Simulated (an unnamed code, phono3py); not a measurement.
# Heat carried by phonons in SrCl2 (Fm-3m), part 2 of 5

How well does the lattice of SrCl2 conduct heat?

What experiment has found for this phase:
- thermal conductivity 2.3 W/m/K near room temperature (given in “Predicting the lattice thermal conductivity of solids by solving the Boltzmann transport equation: AFLOW - AAPL an automated, accurate and efficient framework”, 2017, arXiv:1611.05481)

unnamed code; DFT RPBE, scalar-relativistic, plane waves, PAW; PAW set soft_1.

So far. Step 2 (A first coarse run): The start is under 3.0 GPa at this level and looks like an insulator or semiconductor on this mesh. Step 5 (Tight relaxation): The residual pressure is 0.0068 GPa, small enough for phonons.

## Step 6: An input with a fault

This input was changed on purpose, to see how the program answers.

Input file input.yaml:

```yaml
crystal:
  lattice:
    - [0.0, 3.5909104527, 3.5909104527]
    - [3.5909104527, 0.0, 3.5909104527]
    - [3.5909104527, 3.5909104527, 0.0]
  atoms:
    - { symbol: Sr, position: [0.0, 0.0, 0.0] }
    - { symbol: Cl, position: [0.25, 0.25, 0.25] }
    - { symbol: Cl, position: [0.75, 0.75, 0.75] }
kpoints:
  mp_grid: { grid: [4, 4, 4] }
hamiltonian:
  xc: rpbe
  pseudopotentials: { kind: paw, paw: { folder: soft_1 } }
scf:
  occupations: { method: fixed }
  lower_state_search: "off"
  max_iter: 50
output:
  eigenvalues: true
phonons:
  supercell: [2, 2, 2]
  dielectric: false
  third_order: { supercell: [2, 2, 2], pair_cutoff: 3.26 }
  lattice_thermal_conductivity:
    qmesh: [7, 8, 9]
    temperatures: [300]
    isotope_mass_variance:
      - { species: Cl, variance: 0.0005827 }
      - { species: Sr, variance: 6.1e-05 }
```

On the command line:

```bash
$ dft run input.yaml --threads 8 --pin off --max-ram 19456MiB --backend cpu --events-out ev --progress --plain --runs-dir out
```

Numbers of over 12 decimals in the logs are rounded to 6 here.

What it wrote:

```text
Error: invalid value for `phonons.lattice_thermal_conductivity.qmesh`: [7, 8, 9] is not mapped onto itself by every operation of the crystal's point group, which phonons.lattice_thermal_conductivity requires of this mesh (its Boltzmann solve uses the whole point group); the smallest at or above it that is: [9, 9, 9]
```

It took 0.15 s on 8 threads of Arm Neoverse N1, shared host; peak memory 0.093 GiB.

The input was rejected at the start.

The program's message: “Error: invalid value for `phonons.lattice_thermal_conductivity.qmesh`: [7, 8, 9] is not mapped onto itself by every operation of the crystal's point group, which phonons.lattice_thermal_conductivity r …”

The fault put into the input: a q mesh that breaks the point group.

## Step 7: Stability check by linear response

Third-order constants cost many supercell runs, so a linear-response run first checks that the crystal is harmonically stable.

input.yaml, the sections that differ from step 6:

```yaml
scf:
  occupations: { method: fixed }
  lower_state_search: "off"
phonons:
  method: dfpt
  dielectric: true
  rigid_motions: translations
  qmesh: [2, 2, 2]
  temperatures: { t_max: 1000, t_step: 50 }
  qpath:
    path:
      - [[0.0, 0.0, 0.0], [0.5, 0.0, 0.5], [0.625, 0.25, 0.625]]
      - [[0.375, 0.375, 0.75], [0.0, 0.0, 0.0], [0.5, 0.5, 0.5], [0.5, 0.25, 0.75], [0.5, 0.0, 0.5]]
    npoints: 10
# crystal, kpoints, hamiltonian, output: as in step 6
```

What it wrote:

```text
Warning: phonons: the dynamical matrix that this run interpolates holds no multipole term above the dipole-dipole one, and a site of this crystal is no centre of inversion, so its interpolated transverse optical and acoustic branches and sound speeds can stay off near Gamma, and the density of states and the thermodynamics with them. What a run solves at a wave vector of phonons.qpoints, Gamma apart, where the deck admits one, is free of this, and under fd what a larger phonons.supercell samples
[...]
Crystal: 3 atoms, lattice volume = 92.607 Å³
Basis set: ecut = 420 eV, 1837 PW (Γ), exchange–correlation on 72×72×72 points (8 copies of the dense FFT grid, shifted against one another)
Bands: 16, of which v1, the nominal top of the filled ones, is band 12 counted from 1 (11 counted from 0)
Symmetry: 48 space group operations
k-points: 18 of 64 (irreducible under 4 space group operations, time reversal used)
[...]
SCF iter   1: F=—  HF=-5725.877779 eV  |F-HF|=—  |Δ(HF+E_count)|=         —  Δρ=3.78e-2  dr2=2.35e0  ethr=3.10e-3  ⟨swp⟩=7.0  Hψ=1832  notcnv=0  defer=20
[...]
SCF iter   9: F=-5725.011678 eV  HF=-5725.011678 eV  |F-HF|=1.64e-11  |Δ(HF+E_count)|=  1.79e-10  Δρ=1.84e-7  dr2=2.95e-11  ethr=1.00e-12  ⟨swp⟩=10.6  Hψ=2665  notcnv=0
SCF 1 converged in 9 iterations: F = -5725.011678 eV  dr2 = 2.95e-11
[...]
NSCF: frozen V_eff on 1 k-points
DFPT response loops at Γ: preconditioner auto → none (the input reference at scf.mixing.eps_inf says where Resta's filter doesn't serve); β = 0.50; Broyden in place of MSR1
── the response to a field inside a basis, on 4×4×4 k-points: an SCF that follows is theirs, and a resumed run solves both again ──
Bands: 13, of which v1, the nominal top of the filled ones, is band 12 counted from 1 (11 counted from 0)
k-points: 10 of 64 (irreducible under 12 space group operations)
[...]
Eigensolver: Dense (10 Hₖ)
SCF iter   1: F=—  HF=-5725.007671 eV  |F-HF|=—  |Δ(HF+E_count)|=         —  Δρ=5.12e-5  dr2=4.33e-7  ethr=1.00e-1
[...]
SCF iter   3: F=-5725.007673 eV  HF=-5725.007673 eV  |F-HF|=5.05e-9  |Δ(HF+E_count)|=   5.84e-7  Δρ=3.72e-6  dr2=1.17e-8  ethr=4.27e-10
SCF 1 converged in 3 iterations: F = -5725.007673 eV  dr2 = 1.17e-8
[...]
DFPT response loops at q = (0, 0, -0.5) (fractional): preconditioner auto → Resta (q_TF=auto, 2.178 Å⁻¹)  ε∞=3.4 (no band partly filled); β = 1.00, the filter's whole step (`scf.mixing.beta` (0.50) is not read by the response loops at its default; to damp them type it under 1.00, their step now; it binds the ground state too); Broyden in place of MSR1
[...]
SCF converged after 9 iterations
Free energy (F): -5725.011678 eV
[...]
Internal energy: -5725.011678 eV  (E = F + TS)
E sigma→0 (E₀):  -5725.011678 eV
Fermi energy:    2.441122 eV
[...]
--- Band table (eV; the first three rows and the last of 18) ---
  k-point 0: bands = [... 8 lower, 0.6401, 2.1460, 2.1460, 2.1460, 7.7741, 8.7088, 8.7088, 11.3070]
  k-point 1: bands = [... 8 lower, 0.9313, 1.6534, 1.8918, 1.8918, 8.8291, 9.0199, 9.0199, 10.1424]
  k-point 2: bands = [... 8 lower, 1.1444, 1.3116, 1.5270, 1.5270, 9.2222, 9.2222, 9.7585, 10.4532]
  k-point 17: bands = [... 8 lower, 1.3972, 1.3972, 2.1875, 2.3564, 8.8260, 9.4722, 9.5565, 9.5565]
--- Phonons (Γ-DFPT): 2 representative perturbations + reference, on 18 of 64 k-points (Σ response iterations 6) ---
  k mesh reduced under 4 symmetry operations, with k and −k counted as one. Each operation leaves every solved perturbation unchanged. A smaller set is not considered because the run solves the response to a homogeneous field
  ASR residual: 7.321e-4 → 0.000e0 eV/Å²; symmetrization residual: 4.509e-7 eV/Å²
  ASR residual per site (eV/Å²): 7.32e-4 2.23e-4 2.23e-4
  Γ frequencies (cm⁻¹): 0.00 0.00 0.00 107.02 107.02 107.02 159.06 159.06 159.06
  ε∞ (high-frequency dielectric tensor):
        2.748712    -0.000000    -0.000000
       -0.000000     2.748712    -0.000000
       -0.000000    -0.000000     2.748712
  ε⁰ (static dielectric tensor: ions relaxed, cell fixed):
       10.216045     0.000000    -0.000000
        0.000000    10.216045    -0.000000
       -0.000000    -0.000000    10.216045
  ε⁰ − ε∞ (ionic part):
        7.467333     0.000000    -0.000000
        0.000000     7.467333    -0.000000
       -0.000000    -0.000000     7.467333
  softest optical mode at Γ: 107.02 cm⁻¹; the repairs (sum rule, projections) moved no ω² at Γ by more than (1.52 cm⁻¹)²
  Born effective charges Z* (e; rows j = field, columns β = displacement):
    site 0:
         2.51159   -0.00000   -0.00000
        -0.00000    2.51159    0.00000
         0.00000    0.00000    2.51159
    site 1:
        -1.25580    0.00000    0.00000
         0.00000   -1.25580   -0.00000
        -0.00000   -0.00000   -1.25580
    site 2:
        -1.25580   -0.00000    0.00000
         0.00000   -1.25580    0.00000
        -0.00000   -0.00000   -1.25580
  Z* charge neutrality: 8.300e-4 e pre-enforcement
  solved inside a basis spanned on kpoints, on 4×4×4 k-points, its susceptibility summed on 8×8×8: ε∞ is read to err by 5.3e-3, Z* by 1.1e-2 e (field_mesh: kpoints solves on kpoints); Z* is corrected for what the basis lacks
  optical modes at Γ without the LO–TO term, one row a degenerate level:
      ω (cm⁻¹)  modes    IR ((D/Å)²/amu)
        107.02      3            11.1408
        159.06      3             0.0000
  optical modes at Γ + LO–TO along q̂ = [1.0000, 0.0000, 0.0000]:
      ω (cm⁻¹)  modes    IR ((D/Å)²/amu)
        107.02      2             7.4272
        159.06      3             0.0000
        206.32      1             3.7136
  optical modes at Γ + LO–TO along q̂ = [0.0000, 1.0000, 0.0000]:
      ω (cm⁻¹)  modes    IR ((D/Å)²/amu)
        107.02      2             7.4272
        159.06      3             0.0000
        206.32      1             3.7136
  optical modes at Γ + LO–TO along q̂ = [0.0000, 0.0000, 1.0000]:
      ω (cm⁻¹)  modes    IR ((D/Å)²/amu)
        107.02      2             7.4272
        159.06      3             0.0000
        206.32      1             3.7136
--- Phonons (arbitrary-q DFPT): 3 irreducible q on the 2×2×2 mesh ---
  q = [0.0000, 0.0000, 0.0000] (star 1, of the zone-centre solve; hermiticity 3.92e-7, symmetrization 2.27e-8): -0.00 0.00 0.00 107.02 107.02 107.02 159.06 159.06 159.06
  q = [0.0000, 0.0000, -0.5000] (star 4, 2 solved perturbations on 24 of 64 k-point pairs; hermiticity 2.11e-6, symmetrization 3.07e-13): 59.43 59.43 104.10 129.49 129.49 134.08 134.08 155.88 160.17
  q = [0.0000, -0.5000, -0.5000] (star 3, 4 solved perturbations in 62 linear systems a pass and spin channel, the states on 18 of 64 k-point pairs; hermiticity 1.60e-6, symmetrization 2.60e-13): 39.25 66.75 66.75 73.01 73.01 137.00 165.45 165.45 192.27
  sum rule: each row above includes the acoustic sum rule's correction from the zone centre's row sums; it moved no ω² by more than (1.51 cm⁻¹)²
  mesh force constants: q→R imaginary residual 4.58e-17; ASR residual 7.321e-4 → 0.000e0 eV/Å²; symmetrization residual 3.109e-15 eV/Å²
  interpolated dispersion: 63 rows × 9 modes
  density of states and harmonic sums: on the 16×16×16 q-mesh, interpolated from the force constants of a 2×2×2 supercell (with the dipole–dipole term)
  largest difference from the sums on the solved wave vectors: F 7.07e-2 eV, S 1.03e-4 and C_V 3.22e-5 eV/K
  zero-point energy: 0.063967 eV/cell   skipped modes (ω ≤ 0): 3   left out of the sums: 8.14e-5 of the cell's modes: C_V's classical limit lies that fraction below 3 k_B per atom; for a crystal, a wire or a layer, F and S can be off by more, and a phonons.interpolated_qmesh denser along its periods is the remedy for the sampling
```

It took 16 s on 8 threads; peak memory 0.61 GiB.

This step gave:

| Property | Result |
| --- | --- |
| lowest frequency on the path | 0 cm⁻¹ |
| zero-point energy | 0.06397 eV/cell |
| point group | m-3m |
| highest frequency | 206.3 cm⁻¹ |
| Debye temperature from the second moment | 228 K |

LO-TO term included. Phonon branches along the path, in cm⁻¹:

| point | branch 1 | branch 2 | branch 3 | branch 4 | branch 5 | branch 6 | branch 7 | branch 8 | branch 9 |
| --- | --- | --- | --- | --- | --- | --- | --- | --- | --- |
| Γ | 0 | 0 | 0 | 107 | 107 | 159 | 159 | 159 | 206 |
| X | 39 | 67 | 67 | 73 | 73 | 137 | 166 | 166 | 192 |
| U | 55 | 67 | 87 | 90 | 96 | 119 | 158 | 164 | 185 |
| jump to K | 55 | 67 | 87 | 90 | 96 | 119 | 158 | 164 | 185 |
| Γ | 0 | 0 | 0 | 107 | 107 | 159 | 159 | 159 | 206 |
| L | 59 | 59 | 104 | 130 | 130 | 134 | 134 | 156 | 160 |
| W | 59 | 65 | 70 | 104 | 104 | 131 | 131 | 178 | 180 |
| X | 39 | 67 | 67 | 73 | 73 | 137 | 166 | 166 | 192 |

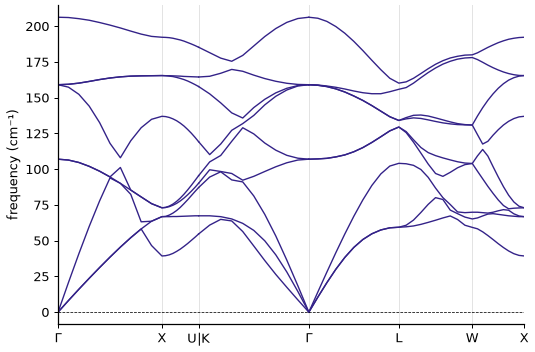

Phonon branches along the path.

The phonon density of states has structure finer than the step of the table below, so its rows give means over 10 cm⁻¹, whole bins alone (the curve runs from 1 to 207 cm⁻¹). Peaks (cm⁻¹: height): 65.0: 0.125, 91.0: 0.104, 109.0: 0.0946, 117.0: 0.0699, 165.0: 0.116.

Tetrahedra on 16 16 16, mean over bins of 2 cm⁻¹. The phonon density of states by wavenumber; means over each step:

| wavenumber (cm⁻¹) | phonon density of states (1/cm⁻¹/cell) |
| --- | --- |
| 10 | 6.5e-4 |
| 20 | 0.00304 |
| 30 | 0.00746 |
| 40 | 0.0155 |
| 50 | 0.0336 |
| 60 | 0.0848 |
| 70 | 0.0753 |
| 80 | 0.0396 |
| 90 | 0.0730 |
| 100 | 0.0753 |
| 110 | 0.0737 |
| 120 | 0.0608 |
| 130 | 0.0435 |
| 140 | 0.0410 |
| 150 | 0.0404 |
| 160 | 0.0741 |
| 170 | 0.0696 |
| 180 | 0.0450 |
| 190 | 0.0326 |
| 200 | 0.0106 |

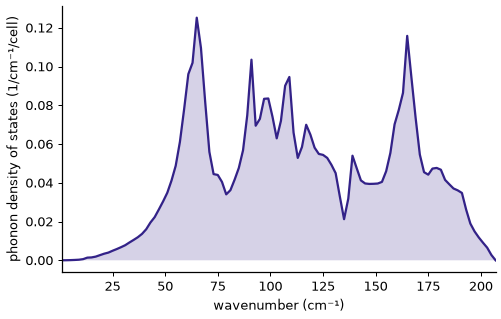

Phonon density of states against wavenumber.

Lowest modes at the softest wavevector of the mesh; phase exp(i q.(R + tau)). The modes at q = (0.500, 0.500, 0.000) (shares of kinetic energy by element, %):

| mode | frequency (cm⁻¹) | Sr % | Cl % |
| --- | --- | --- | --- |
| 1 | 39.3 | 0 | 100 |
| 2 | 66.8 | 98 | 2 |
| 3 | 66.8 | 98 | 2 |
| 4 | 73.0 | 0 | 100 |
| 5 | 73.0 | 0 | 100 |
| 6 | 137.0 | 100 | 0 |

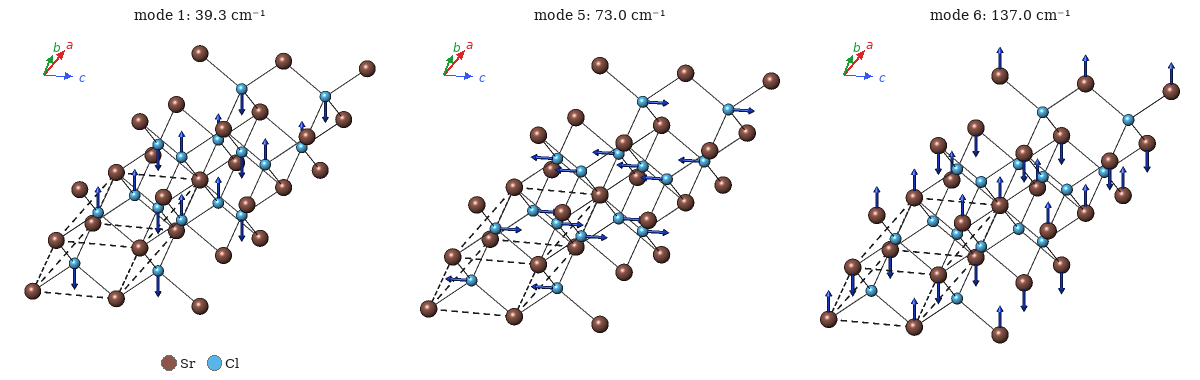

Displacement patterns of modes 1, 5 and 6 at q = (0.500, 0.500, 0.000); arrows are exaggerated. 2×2×2 cells are drawn. The axes are those of the cell as run, not the conventional ones. Some periodic images of atoms are drawn too.

Born charge (rows field, columns displacement) (e), principal values of the symmetric part by kind of site:

| atom | atoms with these values | low | middle | high | mean |
| --- | --- | --- | --- | --- | --- |
| Sr1 | 1 | 2.51 | 2.51 | 2.51 | 2.51 |
| Cl2 | 2 | -1.26 | -1.26 | -1.26 | -1.26 |

In full for Cl2:

```
-1.26  0.00  0.00
 0.00 -1.26  0.00
 0.00  0.00 -1.26
```

ε∞:

```
2.75 0.00 0.00
0.00 2.75 0.00
0.00 0.00 2.75
```

Transverse modes. Lines of the infrared spectrum (strongest = 100):

| position (cm⁻¹) | label | IR intensity ((D/A)^2/amu), degenerate modes summed, relative |
| --- | --- | --- |
| 107 | T1u | 100 |
| 159 | T2g | 0.0 |

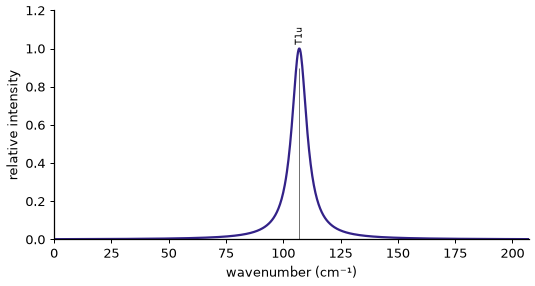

The infrared spectrum, broadened with Lorentzians of width 8 cm⁻¹; bars mark the lines.

Harmonic. Thermo, by row:

| T (K) | F_vib (meV/atom) | S (J/mol-atom/K) | C_V (J/mol-atom/K) |
| --- | --- | --- | --- |
| 0 | 21.32 | 0 | 0 |
| 50 | 20.27 | 6.441 | 11.62 |
| 100 | 13.98 | 17.5 | 19.68 |
| 150 | 2.59 | 26.07 | 22.33 |
| 200 | -12.7 | 32.66 | 23.41 |
| 250 | -31.04 | 37.95 | 23.94 |
| 300 | -51.87 | 42.34 | 24.24 |
| 350 | -74.81 | 46.09 | 24.42 |
| 400 | -99.56 | 49.36 | 24.54 |
| 450 | -125.9 | 52.26 | 24.62 |
| 500 | -153.7 | 54.85 | 24.68 |
| 550 | -182.7 | 57.21 | 24.73 |
| 600 | -212.9 | 59.36 | 24.76 |
| 650 | -244.2 | 61.34 | 24.79 |
| 700 | -276.5 | 63.18 | 24.81 |
| 750 | -309.7 | 64.89 | 24.83 |
| 800 | -343.7 | 66.5 | 24.84 |
| 850 | -378.6 | 68 | 24.85 |
| 900 | -414.2 | 69.42 | 24.86 |
| 950 | -450.5 | 70.77 | 24.87 |
| 1000 | -487.5 | 72.04 | 24.88 |

No mode is imaginary beyond numerical noise at the solved wavevectors.

(Continued in part 3 of 5.)

[Logs are printed without paths, hosts, clocks, repeated set-up lines and the standing remarks that a program may print on its own settings, such as how far it seeks lower states.]

[Hosts, paths, dates, database ids (printed as entryN), source tags and the programs' standing remarks are cut or masked in the printed files.]

[A step with changed settings may run another functional than the one named; its input shows which.]
